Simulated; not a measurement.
Molecular dynamics, with input and output: GaHSBrF (part 1 of 2)

GaHSBrF, computed with RKS BLYP-d3bj/def2-SVP.

The geometry comes from this level: PBE0-D4/def2-TZVP. Figures and captions count atoms from 1; the log counts them from 0 in places.

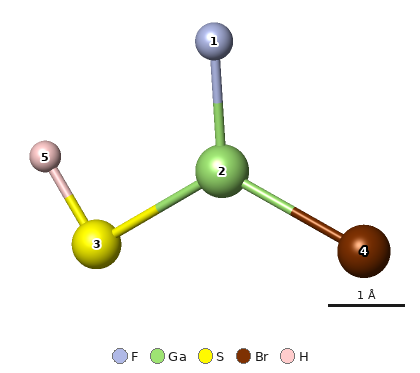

**Figure 1.** The structure as given in the input (ball-and-stick view, seen at a tilt; atoms are numbered from 1 in the order of the input). Sticks mark near contacts.

## Input
```yaml
crystal:
  periodic: [false, false, false]
  atoms:
    - {symbol: F, position_ang: [-0.371496, -1.518518, 0.987798]}
    - {symbol: Ga, position_ang: [-0.463435, -0.156484, -0.098654]}
    - {symbol: S, position_ang: [1.270054, 1.140062, -0.274344]}
    - {symbol: Br, position_ang: [-2.395379, 0.131733, -1.229874]}
    - {symbol: H, position_ang: [1.960256, 0.403207, 0.615074]}
basis:
  gaussian: {orbitals: def2-SVP}
hamiltonian: {xc: {name: BLYP}, dispersion: d3bj}
md: {timestep: 0.5 fs, n_steps: 50, ensemble: nve, temperature: 300, initial_velocities: maxwell_boltzmann, seed: 158}
```

Hardware: 4 threads of Arm Neoverse V1, 23 GiB of memory available, shared host.

Command:
```bash
dft run in.yaml --threads 4 --pin off --events-out ev --progress --plain --max-ram 10444MiB
```

## Log
```
Functional definition: BLYP
  name "BLYP"
  cite "Becke, Phys. Rev. A 38, 3098 (1988) doi:10.1103/PhysRevA.38.3098"
  cite "Lee, Yang & Parr, Phys. Rev. B 37, 785 (1988) doi:10.1103/PhysRevB.37.785"
  parameter beta = 0.0042
  parameter a = 0.04918
  parameter b = 0.132
  parameter c = 0.2533
  parameter d = 0.349
  exchange = b88_x(beta = beta)
  correlation = lyp_c(a = a, b = b, c = c, d = d)
1111 factors; their error is unknown
mean field evaluation 1: about -135974.1094 eV, gradient 5.1e1 eV
mean field evaluation 2: about -135936.2130 eV, gradient 1.6e2 eV
mean field evaluation 4: about -135977.8469 eV, gradient 1.2e1 eV
mean field evaluation 8: about -135978.1124 eV, gradient 1.9e-1 eV
mean field evaluation 16: about -135978.0137 eV, gradient 7.2e-5 eV
mean field -135978.01370701 eV, -4997.0998345246 hartree, gradient 7.2e-5 eV, S^2 0.000000; 0 other end points of the search recorded, 0 dependent functions left out
the calculation of the forces begins
reference -135978.01401847 eV, -4997.0998459705 hartree; 46, 46 occupied and 55, 55 virtual orbitals, 1111 factors
md step     0: t =     0.00 fs  T =   300.0 K  F+E_penalty+E_count = -135978.28743881 eV  E_kin = 0.116334 eV  conserved = -135978.17110481 eV  (26 SCF iters)
these checks for a lower state are left out or cut short: starts, cluster_reference, orbital_swaps, neighbouring_geometries, increment
1111 factors; their error is unknown
mean field -135978.01356361 eV, -4997.0998292547 hartree, gradient 2.2e-5 eV, S^2 0.000000; 0 other end points of the search recorded, 0 dependent functions left out
the calculation of the forces begins
reference -135978.01387494 eV, -4997.0998406960 hartree; 46, 46 occupied and 55, 55 virtual orbitals, 1111 factors
md step     1: t =     0.50 fs  T =   299.9 K  F+E_penalty+E_count = -135978.28746178 eV  E_kin = 0.116311 eV  conserved = -135978.17115049 eV  (28 SCF iters)
[... from here on the SCF iterations and repeated set-up lines of each step are left out, up to the last step ...]
md step     2: t =     1.00 fs  T =   295.5 K  F+E_penalty+E_count = -135978.28574124 eV  E_kin = 0.114572 eV  conserved = -135978.17116875 eV  (27 SCF iters)
md step     3: t =     1.50 fs  T =   285.7 K  F+E_penalty+E_count = -135978.28196167 eV  E_kin = 0.110804 eV  conserved = -135978.17115747 eV  (27 SCF iters)
md step     4: t =     2.00 fs  T =   271.2 K  F+E_penalty+E_count = -135978.27626970 eV  E_kin = 0.105148 eV  conserved = -135978.17112206 eV  (28 SCF iters)
md step     5: t =     2.50 fs  T =   253.0 K  F+E_penalty+E_count = -135978.26919812 eV  E_kin = 0.098126 eV  conserved = -135978.17107188 eV  (28 SCF iters)
md step     6: t =     3.00 fs  T =   233.4 K  F+E_penalty+E_count = -135978.26152165 eV  E_kin = 0.090504 eV  conserved = -135978.17101761 eV  (28 SCF iters)
md step     7: t =     3.50 fs  T =   214.3 K  F+E_penalty+E_count = -135978.25408917 eV  E_kin = 0.083120 eV  conserved = -135978.17096893 eV  (28 SCF iters)
md step     8: t =     4.00 fs  T =   197.9 K  F+E_penalty+E_count = -135978.24766829 eV  E_kin = 0.076735 eV  conserved = -135978.17093334 eV  (28 SCF iters)
md step     9: t =     4.50 fs  T =   185.4 K  F+E_penalty+E_count = -135978.24282316 eV  E_kin = 0.071907 eV  conserved = -135978.17091569 eV  (28 SCF iters)
md step    10: t =     5.00 fs  T =   177.7 K  F+E_penalty+E_count = -135978.23983467 eV  E_kin = 0.068917 eV  conserved = -135978.17091801 eV  (23 SCF iters)
md step    11: t =     5.50 fs  T =   174.7 K  F+E_penalty+E_count = -135978.23866623 eV  E_kin = 0.067727 eV  conserved = -135978.17093965 eV  (28 SCF iters)
md step    12: t =     6.00 fs  T =   175.4 K  F+E_penalty+E_count = -135978.23897503 eV  E_kin = 0.067998 eV  conserved = -135978.17097717 eV  (28 SCF iters)
md step    13: t =     6.50 fs  T =   178.3 K  F+E_penalty+E_count = -135978.24016917 eV  E_kin = 0.069145 eV  conserved = -135978.17102435 eV  (28 SCF iters)
md step    14: t =     7.00 fs  T =   181.6 K  F+E_penalty+E_count = -135978.24150930 eV  E_kin = 0.070437 eV  conserved = -135978.17107256 eV  (28 SCF iters)
md step    15: t =     7.50 fs  T =   183.4 K  F+E_penalty+E_count = -135978.24224891 eV  E_kin = 0.071137 eV  conserved = -135978.17111145 eV  (27 SCF iters)
md step    16: t =     8.00 fs  T =   182.2 K  F+E_penalty+E_count = -135978.24179847 eV  E_kin = 0.070668 eV  conserved = -135978.17113077 eV  (27 SCF iters)
md step    17: t =     8.50 fs  T =   177.3 K  F+E_penalty+E_count = -135978.23988431 eV  E_kin = 0.068761 eV  conserved = -135978.17112309 eV  (27 SCF iters)
md step    18: t =     9.00 fs  T =   169.1 K  F+E_penalty+E_count = -135978.23665994 eV  E_kin = 0.065573 eV  conserved = -135978.17108682 eV  (27 SCF iters)
md step    19: t =     9.50 fs  T =   159.1 K  F+E_penalty+E_count = -135978.23272292 eV  E_kin = 0.061694 eV  conserved = -135978.17102901 eV  (27 SCF iters)
md step    20: t =    10.00 fs  T =   149.7 K  F+E_penalty+E_count = -135978.22900212 eV  E_kin = 0.058038 eV  conserved = -135978.17096402 eV  (27 SCF iters)
md step    21: t =    10.50 fs  T =   143.4 K  F+E_penalty+E_count = -135978.22652494 eV  E_kin = 0.055614 eV  conserved = -135978.17091140 eV  (27 SCF iters)
md step    22: t =    11.00 fs  T =   142.4 K  F+E_penalty+E_count = -135978.22611715 eV  E_kin = 0.055229 eV  conserved = -135978.17088834 eV  (20 SCF iters)
md step    23: t =    11.50 fs  T =   147.6 K  F+E_penalty+E_count = -135978.22813961 eV  E_kin = 0.057236 eV  conserved = -135978.17090334 eV  (20 SCF iters)
md step    24: t =    12.00 fs  T =   158.4 K  F+E_penalty+E_count = -135978.23236017 eV  E_kin = 0.061408 eV  conserved = -135978.17095194 eV  (27 SCF iters)
md step    25: t =    12.50 fs  T =   172.8 K  F+E_penalty+E_count = -135978.23801662 eV  E_kin = 0.066997 eV  conserved = -135978.17101958 eV  (27 SCF iters)
md step    26: t =    13.00 fs  T =   188.1 K  F+E_penalty+E_count = -135978.24404185 eV  E_kin = 0.072955 eV  conserved = -135978.17108680 eV  (27 SCF iters)
md step    27: t =    13.50 fs  T =   201.7 K  F+E_penalty+E_count = -135978.24936506 eV  E_kin = 0.078229 eV  conserved = -135978.17113631 eV  (27 SCF iters)
md step    28: t =    14.00 fs  T =   211.5 K  F+E_penalty+E_count = -135978.25318190 eV  E_kin = 0.082024 eV  conserved = -135978.17115809 eV  (27 SCF iters)
md step    29: t =    14.50 fs  T =   216.5 K  F+E_penalty+E_count = -135978.25511650 eV  E_kin = 0.083966 eV  conserved = -135978.17115071 eV  (27 SCF iters)
md step    30: t =    15.00 fs  T =   217.0 K  F+E_penalty+E_count = -135978.25525136 eV  E_kin = 0.084132 eV  conserved = -135978.17111972 eV  (27 SCF iters)
md step    31: t =    15.50 fs  T =   214.0 K  F+E_penalty+E_count = -135978.25404667 eV  E_kin = 0.082972 eV  conserved = -135978.17107467 eV  (27 SCF iters)
md step    32: t =    16.00 fs  T =   209.3 K  F+E_penalty+E_count = -135978.25219368 eV  E_kin = 0.081168 eV  conserved = -135978.17102613 eV  (28 SCF iters)
md step    33: t =    16.50 fs  T =   204.9 K  F+E_penalty+E_count = -135978.25044816 eV  E_kin = 0.079465 eV  conserved = -135978.17098356 eV  (28 SCF iters)
md step    34: t =    17.00 fs  T =   202.5 K  F+E_penalty+E_count = -135978.24947820 eV  E_kin = 0.078524 eV  conserved = -135978.17095422 eV  (28 SCF iters)
md step    35: t =    17.50 fs  T =   203.2 K  F+E_penalty+E_count = -135978.24974601 eV  E_kin = 0.078803 eV  conserved = -135978.17094253 eV  (28 SCF iters)
md step    36: t =    18.00 fs  T =   207.5 K  F+E_penalty+E_count = -135978.25143359 eV  E_kin = 0.080483 eV  conserved = -135978.17095049 eV  (28 SCF iters)
md step    37: t =    18.50 fs  T =   215.2 K  F+E_penalty+E_count = -135978.25441248 eV  E_kin = 0.083435 eV  conserved = -135978.17097699 eV  (28 SCF iters)
md step    38: t =    19.00 fs  T =   225.0 K  F+E_penalty+E_count = -135978.25826071 eV  E_kin = 0.087242 eV  conserved = -135978.17101828 eV  (28 SCF iters)
md step    39: t =    19.50 fs  T =   235.3 K  F+E_penalty+E_count = -135978.26232503 eV  E_kin = 0.091257 eV  conserved = -135978.17106783 eV  (28 SCF iters)
md step    40: t =    20.00 fs  T =   244.2 K  F+E_penalty+E_count = -135978.26582765 eV  E_kin = 0.094711 eV  conserved = -135978.17111673 eV  (28 SCF iters)
md step    41: t =    20.50 fs  T =   249.8 K  F+E_penalty+E_count = -135978.26801080 eV  E_kin = 0.096856 eV  conserved = -135978.17115444 eV  (29 SCF iters)
md step    42: t =    21.00 fs  T =   250.5 K  F+E_penalty+E_count = -135978.26830309 eV  E_kin = 0.097132 eV  conserved = -135978.17117083 eV  (28 SCF iters)
md step    43: t =    21.50 fs  T =   245.8 K  F+E_penalty+E_count = -135978.26647680 eV  E_kin = 0.095318 eV  conserved = -135978.17115884 eV  (28 SCF iters)
md step    44: t =    22.00 fs  T =   236.3 K  F+E_penalty+E_count = -135978.26275271 eV  E_kin = 0.091635 eV  conserved = -135978.17111785 eV  (28 SCF iters)
md step    45: t =    22.50 fs  T =   223.7 K  F+E_penalty+E_count = -135978.25780438 eV  E_kin = 0.086749 eV  conserved = -135978.17105543 eV  (28 SCF iters)
md step    46: t =    23.00 fs  T =   210.5 K  F+E_penalty+E_count = -135978.25263207 eV  E_kin = 0.081645 eV  conserved = -135978.17098695 eV  (28 SCF iters)
md step    47: t =    23.50 fs  T =   199.6 K  F+E_penalty+E_count = -135978.24831685 eV  E_kin = 0.077385 eV  conserved = -135978.17093230 eV  (28 SCF iters)
md step    48: t =    24.00 fs  T =   192.9 K  F+E_penalty+E_count = -135978.24571551 eV  E_kin = 0.074808 eV  conserved = -135978.17090760 eV  (28 SCF iters)
md step    49: t =    24.50 fs  T =   191.6 K  F+E_penalty+E_count = -135978.24520581 eV  E_kin = 0.074284 eV  conserved = -135978.17092144 eV  (28 SCF iters)
these checks for a lower state are left out or cut short: starts, cluster_reference, orbital_swaps, neighbouring_geometries, increment
1111 factors; their error is unknown
mean field -135977.97307419 eV, -4997.0983412958 hartree, gradient 2.1e-5 eV, S^2 0.000000; 0 other end points of the search recorded, 0 dependent functions left out
the calculation of the forces begins
reference -135977.97338688 eV, -4997.0983527872 hartree; 46, 46 occupied and 55, 55 virtual orbitals, 1111 factors
1111 factors; their error is unknown
mean field evaluation 320: about -135977.9731 eV, gradient 7.0e-4 eV
mean field -135977.97307419 eV, -4997.0983412958 hartree, gradient 2.1e-5 eV, S^2 0.000000; 1 other end points of the search recorded, 0 dependent functions left out
the calculation of the forces begins
reference -135977.97338688 eV, -4997.0983527872 hartree; 46, 46 occupied and 55, 55 virtual orbitals, 1111 factors
md step    50: t =    25.00 fs  T =   195.0 K  F+E_penalty+E_count = -135978.24657071 eV  E_kin = 0.075603 eV  conserved = -135978.17096792 eV  (27 SCF iters)
```

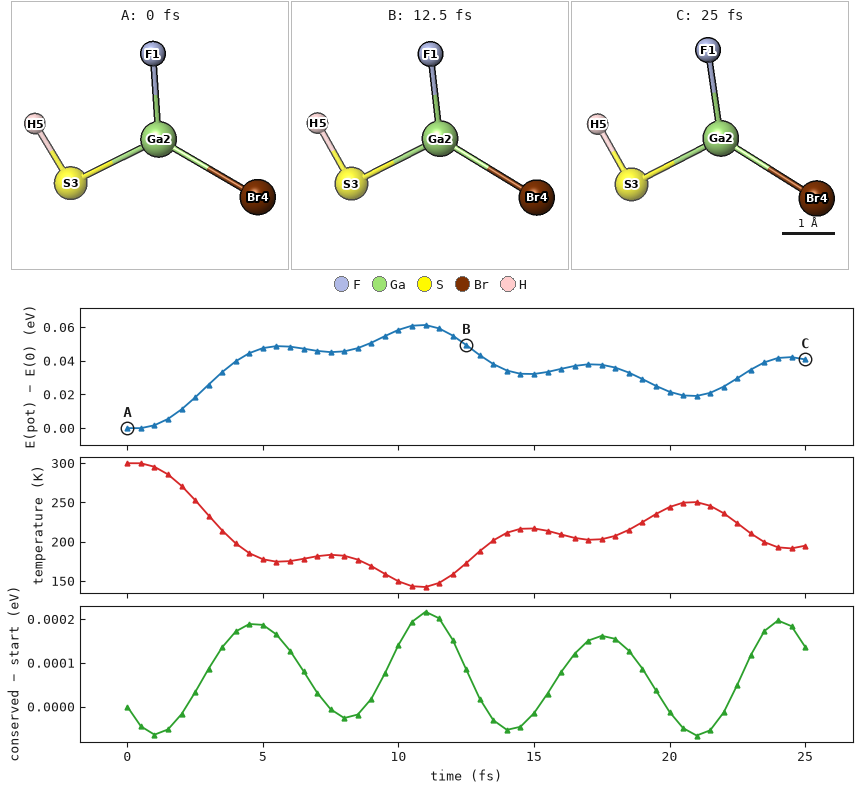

**Figure 2.** Frames of the molecular dynamics (ball-and-stick, seen at a tilt) above the curves, on which the letters mark them. The trajectory kept here has 51 frames over 25 fs. The temperature starts at 300 K, ranges from 142 to 300 K and averages 214 K over the second half. The potential energy ends 0.041 eV above its first value. The conserved quantity stays within 0.00028 eV. After an unweighted best fit of the last frame on the first, the root-mean-square displacement is 0.07 Å.

```
Total energy: -135978.24688341 eV, -4997.1084035992 hartree
Atom 0 at    -0.282984    -1.541249     1.070129 Å, force    -0.208866     0.486113    -0.531730 eV/Å
Atom 1 at    -0.496899    -0.188019    -0.104453 Å, force     1.090833    -0.614723     1.068319 eV/Å
Atom 2 at     1.244462     1.160114    -0.287868 Å, force    -0.337838     0.516315    -0.526194 eV/Å
Atom 3 at    -2.377277     0.156880    -1.237544 Å, force    -0.998329     0.068513    -0.522439 eV/Å
Atom 4 at     1.985721     0.381685     0.502600 Å, force     0.454200    -0.456218     0.512044 eV/Å
Dipole moment:     0.120121     0.143916    -0.092019 e Å
```

## Trajectory as extended XYZ (Å, eV, eV/Å), 36 of the 51 frames kept, from step=0 to step=50
```
5
Properties=species:S:1:pos:R:3:forces:R:3 step=0 time_fs=0.0 energy=-135978.28744 temperature=300.0
F    -0.3715   -1.5185    0.9878    0.0514  -0.5907   0.4765
Ga   -0.4634   -0.1565   -0.0987   -0.0370   0.1278  -0.1151
S     1.2701    1.1401   -0.2743    0.2281   0.6466  -0.3876
Br   -2.3954    0.1317   -1.2299   -0.5279   0.0891  -0.3171
H     1.9603    0.4032    0.6151    0.2854  -0.2727   0.3433
5
Properties=species:S:1:pos:R:3:forces:R:3 step=1 time_fs=0.5 energy=-135978.28746 temperature=299.9
F    -0.3699   -1.5159    0.9871    0.0535  -0.6670   0.5352
Ga   -0.4644   -0.1576   -0.0986   -0.0136   0.2040  -0.1612
S     1.2687    1.1401   -0.2747    0.3305   0.5321  -0.2523
Br   -2.3944    0.1322   -1.2297   -0.5500   0.0906  -0.3287
H     1.9638    0.3968    0.6176    0.1796  -0.1597   0.2071
5
Properties=species:S:1:pos:R:3:forces:R:3 step=3 time_fs=1.5 energy=-135978.28196 temperature=285.7
F    -0.3666   -1.5110    0.9858    0.0581  -0.8140   0.6486
Ga   -0.4664   -0.1599   -0.0984    0.0344   0.3519  -0.2498
S     1.2661    1.1403   -0.2754    0.5436   0.2908   0.0278
Br   -2.3925    0.1330   -1.2293   -0.5937   0.0937  -0.3517
H     1.9719    0.3832    0.6238   -0.0423   0.0776  -0.0749
5
Properties=species:S:1:pos:R:3:forces:R:3 step=4 time_fs=2.0 energy=-135978.27627 temperature=271.2
F    -0.3649   -1.5087    0.9853    0.0605  -0.8837   0.7026
Ga   -0.4674   -0.1610   -0.0983    0.0586   0.4227  -0.2916
S     1.2649    1.1405   -0.2758    0.6406   0.1786   0.1550
Br   -2.3916    0.1335   -1.2292   -0.6153   0.0952  -0.3630
H     1.9760    0.3766    0.6268   -0.1444   0.1873  -0.2030
5
Properties=species:S:1:pos:R:3:forces:R:3 step=6 time_fs=3.0 energy=-135978.26152 temperature=233.4
F    -0.3616   -1.5044    0.9846    0.0657  -1.0130   0.8032
Ga   -0.4694   -0.1631   -0.0982    0.1071   0.5556  -0.3688
S     1.2625    1.1408   -0.2765    0.7916  -0.0037   0.3551
Br   -2.3898    0.1343   -1.2289   -0.6575   0.0980  -0.3852
H     1.9828    0.3648    0.6311   -0.3069   0.3631  -0.4044
5
Properties=species:S:1:pos:R:3:forces:R:3 step=7 time_fs=3.5 energy=-135978.25409 temperature=214.3
F    -0.3599   -1.5024    0.9844    0.0683  -1.0717   0.8490
Ga   -0.4704   -0.1642   -0.0981    0.1313   0.6168  -0.4036
S     1.2614    1.1410   -0.2768    0.8403  -0.0679   0.4217
Br   -2.3889    0.1348   -1.2287   -0.6782   0.0994  -0.3959
H     1.9852    0.3601    0.6319   -0.3616   0.4234  -0.4712
```

Run time: the run behind this (5 atoms in its input) took 42 s of wall time on 4 threads of Arm Neoverse V1. The machine was shared, so the time is rough. The program was a development build.
